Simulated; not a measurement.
# AgBr (Fm-3m): thermal expansion from first principles

How much does AgBr expand with temperature?

Measurements to reproduce:
- volume expansion coefficient 102.3 1e-6/K near room temperature (given in “Descriptors for thermal expansion in solids”, 2017, arXiv:1701.03966)

Program: an electronic-structure code. Level of theory: DFT LDA, scalar-relativistic, plane waves, PAW. Results are calculated unless marked as measured.

The database entry behind the starting cell differs from later determinations by our own check (about 0.6 % short of the room-temperature cell), so it need not match the best structure at ambient conditions.

## 1. The starting structure

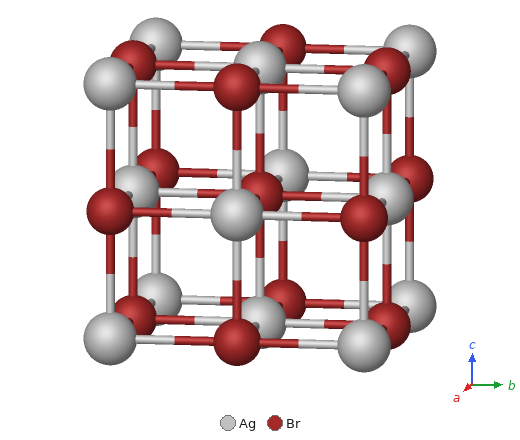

The cell as given, slightly off an axis (silver light grey, bromine red). This picture shows the conventional cell, with its axes. Some periodic images of atoms are drawn too.

## 2. Probe on a coarse mesh

A cheap single point shows whether the cell is a metal or an insulator and how far it is from rest; that sets the k-mesh and the occupations of what follows.

Input file input.yaml:

```yaml
crystal:
  lattice:
    - [0.0, 2.87015, 2.87015]
    - [2.87015, 0.0, 2.87015]
    - [2.87015, 2.87015, 0.0]
  atoms:
    - { symbol: Ag, position: [0.0, 0.0, 0.0] }
    - { symbol: Br, position: [0.5, 0.5, 0.5] }
kpoints:
  mp_grid: { grid: [6, 6, 6] }
hamiltonian:
  xc: lda
scf:
  occupations: { method: gaussian, width: 0.1 }
output:
  forces: true
  stress: true
  eigenvalues: true
```

Launch:

```
> dft run input.yaml --threads 8 --pin off --max-ram 16384MiB --backend cpu --events-out ev --progress --plain --runs-dir out
```

Numbers of over 12 decimals in the logs are rounded to 6 here.

Log:

```text
Engine: dft, x86_64-unknown-linux-gnu
Pseudopotentials: kind: paw
Pseudopotential: Ag, paw, valence charge 19, recommended cutoff 420 eV (normal), Ag.paw
Pseudopotential: Br, paw, valence charge 7, recommended cutoff 420 eV (normal), Br.paw
Functional definition: SPW92
  exchange = slater_x
  correlation = pw_c
Crystal: 2 atoms, lattice volume = 47.287 Å³
Basis set: ecut = 420 eV, 941 PW (Γ)
Bands: 17, of which v1, the nominal top of the filled ones, is band 13 counted from 1 (12 counted from 0)
Symmetry: 48 space group operations
Space group: Fm-3m (ITA 225), of the structure as read, at distance tolerance 3.6e-5 Å
k-points: 16 of 216
Non-local potential: Ag, projectors of the file, l = 0: 3, l = 1: 2, l = 2: 2, l = 3: 1
Non-local potential: Br, projectors of the file, l = 0: 2, l = 1: 2, l = 2: 2
PAW form: soft (Blöchl's): semilocal exchange-correlation on the pseudo side does not see the compensation charge
PAW frozen core: Ag, regenerated for the run's functional, and the local potential with it (the file was generated under x = pbe(κ = 0.804, μ = 0.219515), c = pbe(β = 0.066725))
PAW frozen core: Br, regenerated for the run's functional, and the local potential with it (the file was generated under x = pbe(κ = 0.804, μ = 0.219515), c = pbe(β = 0.066725))
PAW one-centre angular grid: Ag, 590 points (default); XC on 64 Gauss nodes
PAW one-centre angular grid: Br, 110 points (default); XC on 64 Gauss nodes
Initial density: superposition of atomic densities (neutral atoms: chi_scale 0, normalization atom), corrected by the library's trained network
Initial wavefunctions: pseudopotential atomic-orbital guess
Functional: x = slater, c = lda
SCF iter   1: F=—  HF=-10152.424441 eV  |F-HF|=—  |Δ(HF+E_count)|=         —  Δρ=9.30e-3  dr2=3.38e-2  ethr=1.77e-3  ⟨swp⟩=5.7  Hψ=1270  notcnv=0
preconditioner: auto → none  [insulator: Δε(μ)=0.277 eV  Ē_g=10.376 eV  σ=0.100 eV  W_gap=0.92  n_scr=14 (ndim 8)  ℏωp=22.9 eV  f_vac=0.022  D(μ)=0.04/eV (n_scr^D=0)  ε∞_Penn≈5.9]
SCF iter   2: F=—  HF=-10152.417899 eV  |F-HF|=—  |Δ(HF+E_count)|=   6.54e-3  Δρ=4.55e-3  dr2=6.64e-3  ethr=1.30e-4  ⟨swp⟩=2.8  Hψ=613  notcnv=0
SCF iter   3: F=—  HF=-10152.415971 eV  |F-HF|=—  |Δ(HF+E_count)|=   1.93e-3  Δρ=1.83e-3  dr2=7.05e-4  ethr=2.55e-5  ⟨swp⟩=2.5  Hψ=447  notcnv=0
SCF iter   4: F=—  HF=-10152.415813 eV  |F-HF|=—  |Δ(HF+E_count)|=   1.58e-4  Δρ=4.73e-4  dr2=6.26e-5  ethr=2.71e-6  ⟨swp⟩=2.1  Hψ=418  notcnv=0
SCF iter   5: F=—  HF=-10152.415773 eV  |F-HF|=—  |Δ(HF+E_count)|=   4.01e-5  Δρ=3.53e-5  dr2=2.78e-7  ethr=2.41e-7  ⟨swp⟩=1.3  Hψ=293  notcnv=0
SCF iter   6: F=-10152.415773 eV  HF=-10152.415773 eV  |F-HF|=2.22e-9  |Δ(HF+E_count)|=   1.59e-8  Δρ=5.13e-6  dr2=5.68e-9  ethr=3.85e-10  ⟨swp⟩=6.9  Hψ=1380  notcnv=0
SCF 1 converged in 6 iterations: F = -10152.415773 eV  dr2 = 5.68e-9
  greatest PAW one-centre occupation: 1.002 electrons in one spin orbital (limit 2), on the Ag atom at site 0 (counted from 0), in its partial waves of l = 0
SCF converged after 6 iterations
Free energy (F): -10152.415773 eV
Harris-Foulkes:  -10152.415773 eV  (|F-HF|=2.22e-9)
Internal energy: -10152.415731 eV  (E = F + TS)
E sigma→0 (E₀):  -10152.415752 eV
Entropy (-TS):   -0.000042 eV (-0.021 meV/atom)
Fermi energy:    8.093545 eV
--- Per-component energies (eV) ---
  E_band       = -370.455090
  E_kinetic    = 661.238079
  E_local      = -3329.593397  (includes V_loc(G=0)·N_el)
  E_nonlocal   = 161.741888
  E_hartree    = 1451.482081
  E_xc         = -442.545478
  E_vxc        = -336.474504  (∫ρ·V_xc dr)
  E_paw        = -5934.351972  (= ΣΔE_a)
  E_vpaw       = -430.336008  (= ΣTr[D̂ρ^β])
  E_aug_tail   = 0.000264  (compensation charges beyond the density's cutoff)
  E_ewald      = -2721.318514
  E_core_change = 0.931319  (= ΣΔE_core)
  E_smearing   = -0.000042  (= −TS)
  E_closure    = 0.000000  (closes the sum)
  Σ components = -10152.415773   (vs F -10152.415773, Δ=0.00e0)
--- Forces (eV/Å), atoms counted from 1 ---
  atom   1  Ag    -0.00000000     0.00000000    -0.00000000
  atom   2  Br     0.00000000    -0.00000000    -0.00000000
  max |Σ_I F_I| component: 1.05e-30 eV/Å
--- Stress (GPa, compression-positive) ---
       -4.191674      -0.000000      -0.000000
       -0.000000      -4.191674      -0.000000
       -0.000000      -0.000000      -4.191674
  P = ⅓ Tr σ = -4.1917 GPa (-41.917 kbar)
--- Band table (eV; the first three rows and the last of 16) ---
  k-point 0: bands = [... 9 lower, 5.0255, 5.9479, 5.9479, 5.9479, 8.2563, 17.7307, 17.7307, 17.7307]
  k-point 1: bands = [... 9 lower, 5.1012, 5.4945, 6.6403, 6.6403, 9.6261, 15.7601, 16.8759, 16.8759]
  k-point 2: bands = [... 9 lower, 5.2590, 5.5836, 7.5030, 7.5030, 11.1455, 14.3303, 15.1686, 15.1686]
  k-point 15: bands = [... 9 lower, 5.4491, 5.4624, 5.5326, 6.1851, 10.6864, 14.9986, 15.8650, 15.9595]
```

Run time: 0.23 s. Hardware: 8 threads of Intel Xeon 6975P-C (Granite Rapids), shared host; peak memory 0.36 GiB.

The column dr2 measures how far the density is from self-consistency, as an energy; F and HF (Harris–Foulkes) agree once it is small.

Numbers from this step:

```yaml
pressure: -4.192 GPa
volume_per_atom: 23.64 Å³/atom
gap_on_the_k_mesh: 0.3761 eV
```

The start is under -4.2 GPa at this level and looks like an insulator or semiconductor on this mesh.

## 3. Finding the static equilibrium

The vibrations must be taken about the equilibrium of this functional, not about the starting cell, so the structure is relaxed.

input.yaml, the sections that differ from step 2:

```yaml
kpoints:
  mp_grid: { grid: [10, 10, 10] }
scf:
  occupations: { method: gaussian, width: 0.02 }
output:
  forces: true
  stress: true
  eigenvalues: true
  write_density: true
  write_potential: true
  elf: true
  volumetric_format: npy
relax:
  adjacent_minimum: "off"
  f_tol: 0.005
  max_steps: 80
  cell: { stress_tol: 0.05 }
# crystal, hamiltonian: as in step 2
```

Log:

```text
[...]
Crystal: 2 atoms, lattice volume = 47.287 Å³
Basis set: ecut = 420 eV, 941 PW (Γ)
Bands: 17, of which v1, the nominal top of the filled ones, is band 13 counted from 1 (12 counted from 0)
Symmetry: 48 space group operations
[...]
k-points: 47 of 1000
[...]
SCF iter   1: F=—  HF=-10152.426349 eV  |F-HF|=—  |Δ(HF+E_count)|=         —  Δρ=9.33e-3  dr2=3.40e-2  ethr=1.77e-3  ⟨swp⟩=5.1  Hψ=3951  notcnv=0
[...]
SCF iter   6: F=-10152.417604 eV  HF=-10152.417604 eV  |F-HF|=2.75e-9  |Δ(HF+E_count)|=   2.91e-8  Δρ=5.38e-6  dr2=6.54e-9  ethr=3.85e-10  ⟨swp⟩=10.9  Hψ=6185  notcnv=0
SCF 1 converged in 6 iterations: F = -10152.417604 eV  dr2 = 6.54e-9
[...]
relax step   1: F+E_penalty+E_count = -10152.41760351 eV  Δ(F+E_penalty+E_count) = +0.000e0 eV  max|allowed force component| = 3.708e-29 eV/Å  Δτ_max = 0.0000 Å  P = -4.216 GPa  Ω = 47.287 Å³  (6 SCF iters, dr2 threshold 1.00e-7 eV, accepted)
Crystal: 2 atoms, lattice volume = 42.188 Å³
Basis set: ecut = 420 eV, 869 PW (Γ)
[...]
iter 1 solved again at ethr=4.37e-6 eV; its pass at ethr=3.10e-3 eV (dr2=1.14e-3 eV) is discarded
[...]
SCF iter   5: F=-10152.464044 eV  HF=-10152.464044 eV  |F-HF|=2.03e-8  |Δ(HF+E_count)|=   5.63e-7  Δρ=1.85e-5  dr2=5.82e-8  ethr=7.69e-10  ⟨swp⟩=8.5  Hψ=6023  notcnv=0
SCF 2 converged in 5 iterations: F = -10152.464044 eV  dr2 = 5.82e-8
relax step   2: F+E_penalty+E_count = -10152.46404363 eV  Δ(F+E_penalty+E_count) = -4.644e-2 eV  max|allowed force component| = 4.289e-30 eV/Å  Δτ_max = 0.0000 Å  P = +2.140 GPa  Ω = 42.188 Å³  energy of the carried Pulay correction = +9.561e-4 eV  (5 SCF iters, dr2 threshold 2.00e-7 eV, accepted)
Crystal: 2 atoms, lattice volume = 43.777 Å³
[...]
SCF iter   4: F=-10152.472056 eV  HF=-10152.472056 eV  |F-HF|=1.72e-8  |Δ(HF+E_count)|=   2.85e-6  Δρ=1.54e-5  dr2=3.89e-8  ethr=7.69e-10  ⟨swp⟩=8.9  Hψ=6550  notcnv=0
SCF 3 converged in 4 iterations: F = -10152.472056 eV  dr2 = 3.89e-8
relax step   3: F+E_penalty+E_count = -10152.47205602 eV  Δ(F+E_penalty+E_count) = -8.012e-3 eV  max|allowed force component| = 1.564e-30 eV/Å  Δτ_max = 0.0000 Å  P = -0.366 GPa  Ω = 43.777 Å³  energy of the carried Pulay correction = +6.466e-4 eV  (4 SCF iters, dr2 threshold 2.00e-7 eV, accepted)
[...]
relax step   4: F+E_penalty+E_count = -10152.47239494 eV  Δ(F+E_penalty+E_count) = -3.389e-4 eV  max|allowed force component| = 1.972e-30 eV/Å  Δτ_max = 0.0000 Å  P = -0.025 GPa  Ω = 43.538 Å³  energy of the carried Pulay correction = +6.926e-4 eV  (3 SCF iters, dr2 threshold 2.00e-7 eV, accepted)
[...]
SCF iter   6: F=-10152.471622 eV  HF=-10152.471622 eV  |F-HF|=0.00e0  |Δ(HF+E_count)|=  1.82e-11  Δρ=6.51e-8  dr2=5.69e-13  ethr=1.00e-12  ⟨swp⟩=6.0  Hψ=3641  notcnv=0
SCF 5 converged in 6 iterations: F = -10152.471622 eV  dr2 = 5.69e-13
relax step   5: F+E_penalty+E_count = -10152.47162163 eV  Δ(F+E_penalty+E_count) = +7.733e-4 eV  max|allowed force component| = 1.131e-29 eV/Å  Δτ_max = 0.0000 Å  P = -0.019 GPa  Ω = 43.538 Å³  stress off target by 1.92e-2 GPa  SCF on the basis re-selected at this cell (its energy is not comparable with the rows above)  (6 SCF iters)
basis re-selected at this cell: Δ(F+E_penalty+E_count) = +7.733e-4 eV, ΔP = +0.005 GPa vs the last step (what re-selecting the basis moved, of the pressure what is left beyond the Pulay correction that the steps carried, after the strain that the cell walked since its last selection, with what the two solves' SCF thresholds leave and, on support functions, any second-order correction that the steps lacked; it is no measure of the basis error at this ecutwfc). The dense FFT grid was sized anew with the basis: this SCF ran on 27×27×27 points, the steps before it on 30×30×30, so part of this shift can come from that change (see relax.cell in the input reference). [rest of the remark cut]
SCF converged after 6 iterations
Free energy (F): -10152.471622 eV
[...]
Internal energy: -10152.471622 eV  (E = F + TS)
E sigma→0 (E₀):  -10152.471622 eV
Fermi energy:    9.531379 eV
[...]
--- Stress (GPa, compression-positive) ---
       -0.019201      -0.000000       0.000000
       -0.000000      -0.019201      -0.000000
        0.000000      -0.000000      -0.019201
  P = ⅓ Tr σ = -0.0192 GPa (-0.192 kbar)
--- Band table (eV; the first three rows and the last of 47) ---
  k-point 0: bands = [... 9 lower, 6.0941, 7.0974, 7.0974, 7.0974, 9.7215, 19.1786, 19.1786, 19.1786]
  k-point 1: bands = [... 9 lower, 6.1270, 6.7655, 7.4745, 7.4745, 10.3870, 18.0438, 18.9735, 18.9735]
  k-point 2: bands = [... 9 lower, 6.2203, 6.6346, 8.1142, 8.1142, 11.5668, 16.7723, 17.9724, 17.9724]
  k-point 46: bands = [... 9 lower, 6.6456, 6.6474, 6.7071, 7.4434, 12.6594, 16.5401, 16.7968, 17.2711]
--- Relaxed structure (4 steps of the walk, 4 accepted, 1 SCFs on fresh bases) ---
  F+E_penalty+E_count = -10152.47162163 eV   max|allowed force component| = 1.131e-29 eV/Å   (the final SCF, on the basis selected at the relaxed cell)
  cell:  # Å, volume = 43.5375 Å³
    - [0, 2.792187, 2.792187]
    - [2.792187, 0, 2.792187]
    - [2.792187, 2.792187, 0]
  atoms:
    - { symbol: Ag, position: [0, 0, 0] }
    - { symbol: Br, position: [0.500000, 0.5, 0.5] }
```

Elapsed: 1.1 s, on 8 threads; peak memory 0.43 GiB; 5.9 s of CPU time.

Step by step:

```
step  energy less that of the first step (eV)  largest force component (eV/Å)  pressure (GPa)  volume (Å³)
   1                                   0.0000                          0.0000           -4.22        47.29
   2                                  -0.0464                          0.0000            2.14        42.19
   3                                  -0.0545                          0.0000           -0.37        43.78
   4                                  -0.0548                          0.0000           -0.02        43.54
  5*                                  -0.0540                          0.0000           -0.02        43.54
```

Relaxation steps marked * repeat the geometry before them on a plane-wave basis chosen anew for their cell, so energy and pressure can jump there.

Forces are held to the 48 operations that the run works with; a distortion that breaks them can't arise in this run.

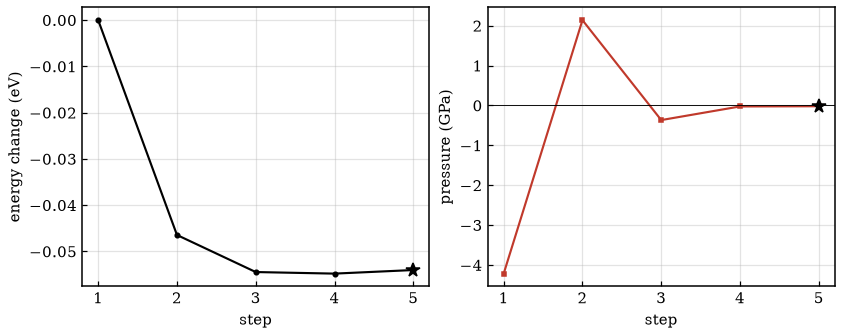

Energy and pressure along the relaxation. Stars mark steps on a basis chosen anew.

```
conventional cell, symmetrised  before  after  change
                         a (Å)   5.740  5.584  -2.7 %
                         b (Å)   5.740  5.584  -2.7 %
                         c (Å)   5.740  5.584  -2.7 %
              volume (Å³/atom)   23.64  21.77  -7.9 %
```

Final coordinates:

```cif
data_structure
_symmetry_space_group_name_H-M 'P 1'
_symmetry_Int_Tables_number 1
_cell_length_a 3.9487
_cell_length_b 3.9487
_cell_length_c 3.9487
_cell_angle_alpha 60.000
_cell_angle_beta 60.000
_cell_angle_gamma 60.000
_cell_volume 43.54
loop_
_atom_site_label
_atom_site_type_symbol
_atom_site_fract_x
_atom_site_fract_y
_atom_site_fract_z
_atom_site_occupancy
Ag1 Ag 0.00000 0.00000 0.00000 1
Br2 Br 0.50000 0.50000 0.50000 1
```

This step gave:

* pressure: -0.01920 GPa
* gap on the k-mesh: 0.3823 eV
* volume per atom: 21.77 Å³/atom

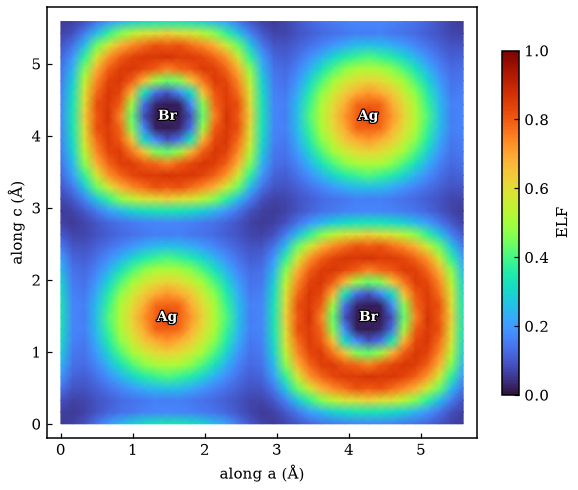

ELF in the ac plane of the conventional cell at fractional y = 0.000, with atoms of Ag and Br within 0.2 Å of it. It is the smooth field of the valence electrons, not physical close to the nuclei. The map starts off the cell's origin, so that atoms lie inside it.

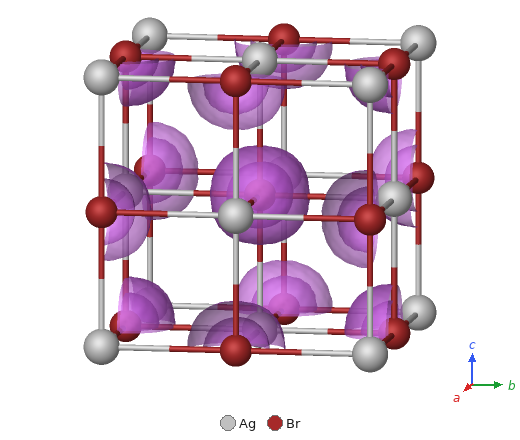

Surface of ELF = 0.79.

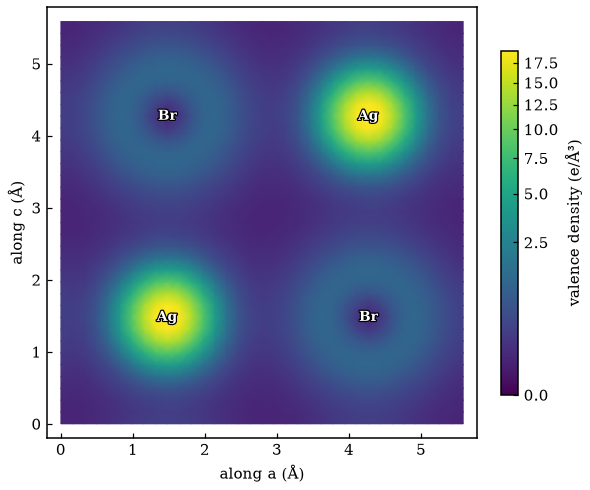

Valence density in the ac plane of the conventional cell at fractional y = 0.000, with atoms of Ag and Br within 0.2 Å of it. It is the smooth field of the valence electrons, not physical close to the nuclei. The map starts off the cell's origin, so that atoms lie inside it. The colour scale is stretched toward low values.

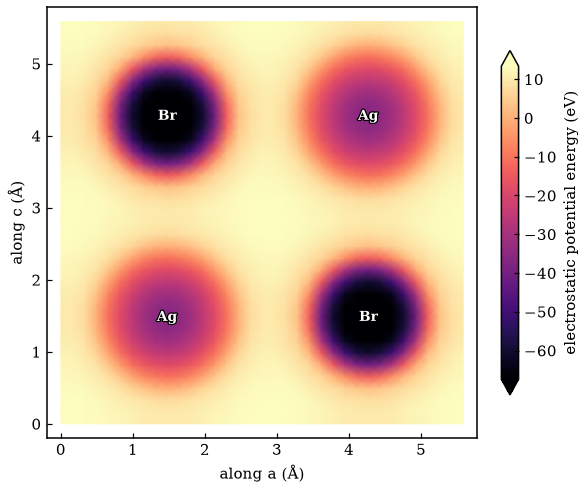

Electrostatic potential energy in the ac plane of the conventional cell at fractional y = 0.000, with atoms of Ag and Br within 0.2 Å of it. With pseudopotentials it is smooth inside the atoms' cores, unlike the true potential. The map starts off the cell's origin, so that atoms lie inside it.

The relaxation ends with a pressure of -0.02 GPa.

## 4. Tight relaxation

The thresholds are tightened for a last relaxation ahead of the phonons, and where mesh or smearing change with them the cell follows.

Input file input.yaml:

```yaml
crystal:
  lattice:
    - [0.0, 2.7921871972, 2.7921871972]
    - [2.7921871972, 0.0, 2.7921871972]
    - [2.7921871972, 2.7921871972, 0.0]
  atoms:
    - { symbol: Ag, position: [0.0, 0.0, 0.0] }
    - { symbol: Br, position: [0.5, 0.5, 0.5] }
kpoints:
  mp_grid: { grid: [12, 12, 12] }
hamiltonian:
  xc: lda
scf:
  occupations: { method: fixed }
output:
  forces: true
  stress: true
  eigenvalues: true
relax:
  adjacent_minimum: "off"
  f_tol: 0.001
  max_steps: 60
  cell: { stress_tol: 0.01 }
```

Log:

```text
[...]
Crystal: 2 atoms, lattice volume = 43.538 Å³
Basis set: ecut = 420 eV, 869 PW (Γ)
Bands: 17, of which v1, the nominal top of the filled ones, is band 13 counted from 1 (12 counted from 0)
Symmetry: 48 space group operations
[...]
k-points: 72 of 1728
[...]
k-point 71: bands = [... 9 lower, 6.6525, 6.7053, 6.7053, 7.4822, 13.0767, 16.2903, 16.8691, 16.8691]
--- Relaxed structure (3 steps of the walk, 3 accepted, 1 SCFs on fresh bases) ---
[...]
cell:  # Å, volume = 43.5238 Å³
    - [0, 2.791893, 2.791893]
    - [2.791893, 0, 2.791893]
    - [2.791893, 2.791893, 0]
  atoms:
    - { symbol: Ag, position: [0, 0, 0] }
    - { symbol: Br, position: [0.5, 0.5, 0.5] }
[key lines of the parts left out:]
SCF converged after 5 iterations
Free energy (F): -10152.471649 eV
Fermi energy:    9.344935 eV
P = ⅓ Tr σ = 0.0002 GPa (0.002 kbar)
```

The job ended after 1 s (8 threads; peak memory 0.44 GiB).

Little changed from the start: no atom moved by 0.005 Å and no cell edge by 0.1 %.

Numbers from this step:

- pressure: 1.72e-4 GPa
- gap on the k-mesh: 0.3824 eV
- volume per atom: 21.76 Å³/atom

The residual pressure is 1.7e-4 GPa, small enough for phonons.

(Part 1 of 4 ends here.)

[Logs are printed without paths, hosts, clocks, repeated set-up lines and the standing remarks that a program may print on its own settings, such as how far it seeks lower states.]

[Hosts, paths, dates, database ids (printed as entryN), source tags and the programs' standing remarks are cut or masked in the printed files.]

[A step with changed settings may run another functional than the one named; its input shows which.]
